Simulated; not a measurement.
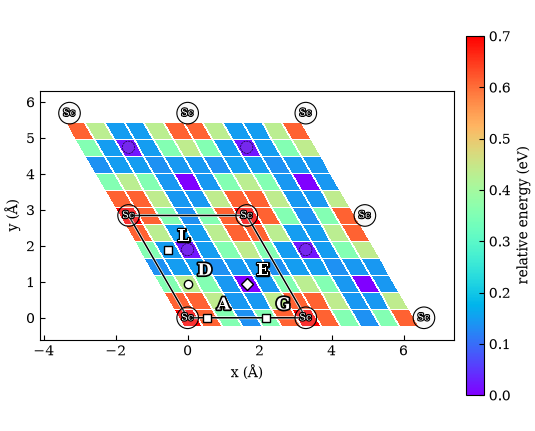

Si on a two-dimensional sheet of Sc₂C (1T type) (3 atoms of substrate and one adsorbate in a 1 × 1 cell). Si is moved over the surface cell; relaxed at each place: the height of the adsorbate's atoms; substrate rigid; the origin of the map has the adsorbate above Sc3. Places are given modulo a cell vector. The map is drawn in real space over the plane of the surface. The grid has 6 × 6 points; 10 points were computed and 26 follow by symmetry. Energies are in eV, from the lowest grid point. The magnetic moment jumps between some neighbouring points. With one adsorbate in each 1 × 1 cell, its nearest image is 3.3 Å away, so neighbouring adsorbates interact. Theory: DFT PBE+D3(BJ), scalar-relativistic, plane waves, PAW. Settings: cutoff 420 eV, k-mesh 9×9×1, gaussian smearing 0.1 eV, spin-polarised.

The picture shows one coloured cell a grid point, labelled circles for the atoms of the top layer and small ones for the second layer, the outline of one cell of the 2 × 2 shown, lettered points.

**Is D the lowest point of the computed grid?**

No. D lies 0.43 eV above the lowest grid point, which is at a threefold hollow over a third-layer Sc atom, (4/6, 2/6) of the cell vectors.

**Rank the lettered points by energy, lowest first.**

E (0.00 eV), L (0.15 eV), G (0.35 eV), D (0.43 eV), A (0.61 eV).

Time and hardware: the run behind this (4 atoms in its input) took 12 min on one thread of Arm Neoverse V2. The command was `dft run input.yaml --threads 1 --pin off --max-ram 3072MiB --backend cpu --events-out ev --progress --plain --runs-dir out`. The host was shared, and the program was a development build.
